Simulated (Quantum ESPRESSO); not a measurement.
**Workfunction calculation, with input and output: Ta (part 1 of 2)**

Ta (slab, 5 atoms in the cell), computed with Kohn-Sham DFT of a periodic cell, PBE, PseudoDojo 0.4.1 SR PBE standard, no spin polarisation (Quantum ESPRESSO 7.5).

The structure derives from an entry of the Crystallography Open Database.

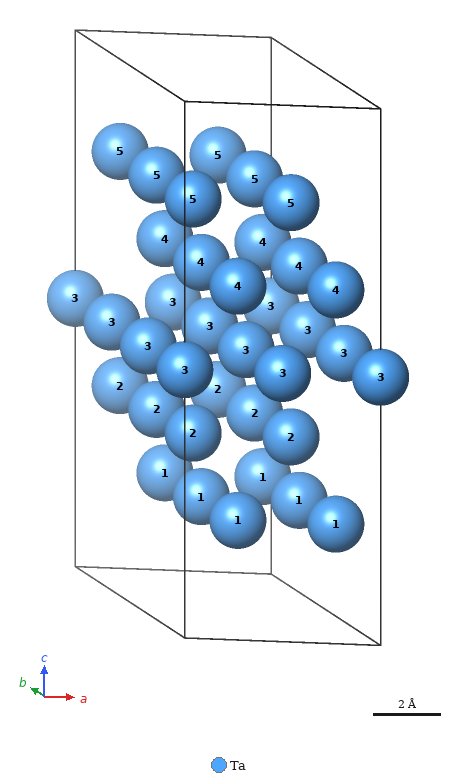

The structure (spheres-only view of the 2 × 3 repeat of the cell, with the vacuum cut short, seen slightly off an axis; atoms are numbered from 1 in the order of the input). An atom can appear more than once, as a periodic image.

Input file
```
&CONTROL
  calculation = 'scf'
  prefix = 'pwscf'
  outdir = './tmp'
  pseudo_dir = './pseudo'
  tprnfor = .true.
  disk_io = 'low'
/
&SYSTEM
  ibrav = 0
  celldm(1) = 8
  nat = 5
  ntyp = 1
  ecutwfc = 58
  nbnd = 43
  occupations = 'smearing'
  smearing = 'fd'
  degauss = 0.00367493
/
&ELECTRONS
  conv_thr = 5d-09
  electron_maxstep = 150
  mixing_beta = 0.3
  mixing_mode = 'local-TF'
/
ATOMIC_SPECIES
Ta   180.9479 Ta.upf
CELL_PARAMETERS alat
  0.7048656279801  -0.0000000000000   0.0000000000000
 -0.3524328139901   0.6104315400852  -0.0000000000000
  0.0000000000000   0.0000000000000   5.8453179847102
ATOMIC_POSITIONS crystal
Ta     0.6666666667    0.3333333333    0.3030832961
Ta     0.3333333333    0.6666666667    0.4015416481
Ta     0.0000000000    0.0000000000    0.5000000000
Ta     0.6666666667    0.3333333333    0.5984583519
Ta     0.3333333333    0.6666666667    0.6969167039
K_POINTS automatic
10 10 1 0 0 0
```

File pp_density.in
```
&INPUTPP
  prefix = 'pwscf'
  outdir = './tmp'
  filplot = 'density.dat'
  plot_num = 0
/
&PLOT
  nfile = 1
  filepp(1) = 'density.dat'
  iflag = 3
  output_format = 6
  fileout = 'density.cube'
/
```

File pp_potential.in
```
&INPUTPP
  prefix = 'pwscf'
  outdir = './tmp'
  filplot = 'potential.dat'
  plot_num = 11
/
&PLOT
  nfile = 1
  filepp(1) = 'potential.dat'
  iflag = 3
  output_format = 6
  fileout = 'potential.cube'
/
```

File pp_elf.in
```
&INPUTPP
  prefix = 'pwscf'
  outdir = './tmp'
  filplot = 'elf.dat'
  plot_num = 8
/
&PLOT
  nfile = 1
  filepp(1) = 'elf.dat'
  iflag = 3
  output_format = 6
  fileout = 'elf.cube'
/
```

Hardware: 1 thread of Intel Xeon @ 2.50GHz (Skylake/Cascade Lake), 189 GiB of memory available, shared host.

Run as:
```bash
OMP_NUM_THREADS=1 pw.x -in pw.in > pw.out
OMP_NUM_THREADS=1 pp.x -in pp_density.in > pp_density.out
OMP_NUM_THREADS=1 pp.x -in pp_potential.in > pp_potential.out
OMP_NUM_THREADS=1 pp.x -in pp_elf.in > pp_elf.out
```

Log
```
This program is part of the open-source Quantum ESPRESSO suite
     for quantum simulation of materials; please cite
         "P. Giannozzi et al., J. Phys.:Condens. Matter 21 395502 (2009);
         "P. Giannozzi et al., J. Phys.:Condens. Matter 29 465901 (2017);
         "P. Giannozzi et al., J. Chem. Phys. 152 154105 (2020);
          URL
     in publications or presentations arising from this work. More details at

     Message from routine setup:
     using ibrav=0 with symmetry is DISCOURAGED, use correct ibrav instead

     G-vector sticks info
     --------------------
     sticks:   dense  smooth     PW     G-vecs:    dense   smooth      PW
     Sum         511     511    151                76961    76961   12513

     Using Slab Decomposition

     bravais-lattice index     =            0
     lattice parameter (alat)  =       8.0000  a.u.
     unit-cell volume          =    1287.7199 (a.u.)^3
     number of atoms/cell      =            5
     number of atomic types    =            1
     number of electrons       =        65.00
     number of Kohn-Sham states=           43
     kinetic-energy cutoff     =      58.0000  Ry
     charge density cutoff     =     232.0000  Ry
     scf convergence threshold =      5.0E-09
     mixing beta               =       0.3000
     number of iterations used =            8  local-TF  mixing
     Exchange-correlation= PBE
                           (   1   4   3   4   0   0   0)

     celldm(1)=   8.000000  celldm(2)=   0.000000  celldm(3)=   0.000000
     celldm(4)=   0.000000  celldm(5)=   0.000000  celldm(6)=   0.000000

     crystal axes: (cart. coord. in units of alat)
               a(1) = (   0.704866  -0.000000   0.000000 )
               a(2) = (  -0.352433   0.610432  -0.000000 )
               a(3) = (   0.000000   0.000000   5.845318 )

     reciprocal axes: (cart. coord. in units 2 pi/alat)
               b(1) = (  1.418710  0.819093 -0.000000 )
               b(2) = (  0.000000  1.638185 -0.000000 )
               b(3) = (  0.000000  0.000000  0.171077 )

     PseudoPot. # 1 for Ta read from file:
     Ta.upf
     Pseudo is Norm-conserving + core correction, Zval = 13.0
     Generated using ONCVPSP code by D. R. Hamann
     Using radial grid of 1450 points,  8 beta functions with:
                l(1) =   0
                l(2) =   0
                l(3) =   1
                l(4) =   1
                l(5) =   2
                l(6) =   2
                l(7) =   3
                l(8) =   3

     atomic species   valence    mass     pseudopotential
     Ta               13.00   180.94790     Ta( 1.00)

     12 Sym. Ops., with inversion, found

   Cartesian axes

     site n.     atom                  positions (alat units)
         1        Ta     tau(   1) = (   0.3524328   0.2034772   1.7716182  )
         2        Ta     tau(   2) = (  -0.0000000   0.4069544   2.3471386  )
         3        Ta     tau(   3) = (   0.0000000   0.0000000   2.9226590  )
         4        Ta     tau(   4) = (   0.3524328   0.2034772   3.4981794  )
         5        Ta     tau(   5) = (  -0.0000000   0.4069544   4.0736997  )

     number of k points=    14  Fermi-Dirac smearing, width (Ry)=  0.0037
                       cart. coord. in units 2pi/alat
        k(    1) = (   0.0000000   0.0000000   0.0000000), wk =   0.0200000
        k(    2) = (   0.0000000   0.1638185   0.0000000), wk =   0.1200000
        k(    3) = (   0.0000000   0.3276371   0.0000000), wk =   0.1200000
        k(    4) = (   0.0000000   0.4914556   0.0000000), wk =   0.1200000
        k(    5) = (   0.0000000   0.6552741   0.0000000), wk =   0.1200000
        k(    6) = (   0.0000000  -0.8190927   0.0000000), wk =   0.0600000
        k(    7) = (   0.1418710   0.2457278   0.0000000), wk =   0.1200000
        k(    8) = (   0.1418710   0.4095463   0.0000000), wk =   0.2400000
        k(    9) = (   0.1418710   0.5733649   0.0000000), wk =   0.2400000
        k(   10) = (   0.1418710   0.7371834   0.0000000), wk =   0.2400000
        k(   11) = (   0.2837420   0.4914556   0.0000000), wk =   0.1200000
        k(   12) = (   0.2837420   0.6552741   0.0000000), wk =   0.2400000
        k(   13) = (   0.2837420   0.8190927   0.0000000), wk =   0.1200000
        k(   14) = (   0.4256130   0.7371834   0.0000000), wk =   0.1200000

     Dense  grid:    76961 G-vectors     FFT dimensions: (  27,  27, 240)

     Initial potential from superposition of free atoms

     starting charge      64.9954, renormalised to      65.0000

     negative rho (up, down):  4.255E-05 0.000E+00
     Starting wfcs are   50 randomized atomic wfcs

     Self-consistent Calculation

     iteration #  1     ecut=    58.00 Ry     beta= 0.30
     Davidson diagonalization with overlap
     ethr =  1.00E-02,  avg # of iterations =  3.4

     total energy              =    -650.81288473 Ry
     estimated scf accuracy    <       4.33533243 Ry

     iteration #  2     ecut=    58.00 Ry     beta= 0.30
     Davidson diagonalization with overlap
     ethr =  6.67E-03,  avg # of iterations =  1.0

     total energy              =    -650.79474433 Ry
     estimated scf accuracy    <       0.90137616 Ry

     iteration #  3     ecut=    58.00 Ry     beta= 0.30
     Davidson diagonalization with overlap
     ethr =  1.39E-03,  avg # of iterations =  1.1

     total energy              =    -650.76534580 Ry
     estimated scf accuracy    <       0.15203676 Ry

     iteration #  4     ecut=    58.00 Ry     beta= 0.30
     Davidson diagonalization with overlap
     ethr =  2.34E-04,  avg # of iterations =  4.1

     total energy              =    -650.78163546 Ry
     estimated scf accuracy    <       0.02897536 Ry

     iteration #  5     ecut=    58.00 Ry     beta= 0.30
     Davidson diagonalization with overlap
     ethr =  4.46E-05,  avg # of iterations =  5.1

     total energy              =    -650.78126568 Ry
     estimated scf accuracy    <       0.00888330 Ry

     iteration #  6     ecut=    58.00 Ry     beta= 0.30
     Davidson diagonalization with overlap
     ethr =  1.37E-05,  avg # of iterations =  5.6

     total energy              =    -650.78162733 Ry
     estimated scf accuracy    <       0.00863034 Ry

     iteration #  7     ecut=    58.00 Ry     beta= 0.30
     Davidson diagonalization with overlap
     ethr =  1.33E-05,  avg # of iterations =  1.1

     total energy              =    -650.78125530 Ry
     estimated scf accuracy    <       0.00665206 Ry

     iteration #  8     ecut=    58.00 Ry     beta= 0.30
     Davidson diagonalization with overlap
     ethr =  1.02E-05,  avg # of iterations =  1.2

     total energy              =    -650.78052597 Ry
     estimated scf accuracy    <       0.01060232 Ry

     iteration #  9     ecut=    58.00 Ry     beta= 0.30
     Davidson diagonalization with overlap
     ethr =  1.02E-05,  avg # of iterations =  1.3

     total energy              =    -650.77921108 Ry
     estimated scf accuracy    <       0.00948438 Ry

     iteration # 10     ecut=    58.00 Ry     beta= 0.30
     Davidson diagonalization with overlap
     ethr =  1.02E-05,  avg # of iterations =  2.1

     negative rho (up, down):  2.367E-03 0.000E+00

     total energy              =    -650.77970065 Ry
     estimated scf accuracy    <       0.00067066 Ry

     iteration # 11     ecut=    58.00 Ry     beta= 0.30
     Davidson diagonalization with overlap
     ethr =  1.03E-06,  avg # of iterations =  7.1

     negative rho (up, down):  1.362E-03 0.000E+00

     total energy              =    -650.77978045 Ry
     estimated scf accuracy    <       0.00055765 Ry

     iteration # 12     ecut=    58.00 Ry     beta= 0.30
     Davidson diagonalization with overlap
     ethr =  8.58E-07,  avg # of iterations =  2.0

     negative rho (up, down):  1.311E-03 0.000E+00

     total energy              =    -650.77988087 Ry
     estimated scf accuracy    <       0.00020234 Ry

     iteration # 13     ecut=    58.00 Ry     beta= 0.30
     Davidson diagonalization with overlap
     ethr =  3.11E-07,  avg # of iterations =  1.4

     negative rho (up, down):  7.140E-07 0.000E+00

     total energy              =    -650.77987097 Ry
     estimated scf accuracy    <       0.00007789 Ry

     iteration # 14     ecut=    58.00 Ry     beta= 0.30
     Davidson diagonalization with overlap
     ethr =  1.20E-07,  avg # of iterations =  2.1

     negative rho (up, down):  3.854E-05 0.000E+00

     total energy              =    -650.77988481 Ry
     estimated scf accuracy    <       0.00000606 Ry

     iteration # 15     ecut=    58.00 Ry     beta= 0.30
     Davidson diagonalization with overlap
     ethr =  9.32E-09,  avg # of iterations =  2.8

     total energy              =    -650.77988743 Ry
     estimated scf accuracy    <       0.00000047 Ry

     iteration # 16     ecut=    58.00 Ry     beta= 0.30
     Davidson diagonalization with overlap
     ethr =  7.28E-10,  avg # of iterations =  3.9

     negative rho (up, down):  2.054E-05 0.000E+00

     total energy              =    -650.77988770 Ry
     estimated scf accuracy    <       0.00000071 Ry

     iteration # 17     ecut=    58.00 Ry     beta= 0.30
     Davidson diagonalization with overlap
     ethr =  7.28E-10,  avg # of iterations =  2.4

     negative rho (up, down):  2.904E-06 0.000E+00

     total energy              =    -650.77988772 Ry
     estimated scf accuracy    <          5.3E-09 Ry

     iteration # 18     ecut=    58.00 Ry     beta= 0.30
     Davidson diagonalization with overlap
     ethr =  8.14E-12,  avg # of iterations =  5.2

     End of self-consistent calculation

          k = 0.0000 0.0000 0.0000 (  9533 PWs)   bands (ev):

   -61.2290 -61.2289 -61.1081 -61.0952 -61.0233 -28.0761 -27.9762 -27.7224
   -27.4406 -27.2505 -27.2505 -27.2461 -27.2461 -27.1883 -27.1883 -27.1729
   -27.1653 -27.1653 -27.0922 -27.0922  -1.2526  -0.4166   0.6794   1.5422
     1.8895   5.9281   6.0642   6.2982   6.7091   6.7855   6.8777   6.8777
     7.1427   7.1427   7.1510   7.1562   7.1562   7.4442   7.4442   7.4808
     7.4808   9.7661   9.7662

          k = 0.0000 0.1638 0.0000 (  9562 PWs)   bands (ev):
```

Run time: the Quantum ESPRESSO run behind this needed 8.4 min of wall time on one thread of Intel Xeon at 2.5 GHz (Skylake/Cascade Lake). The machine was shared with other jobs.
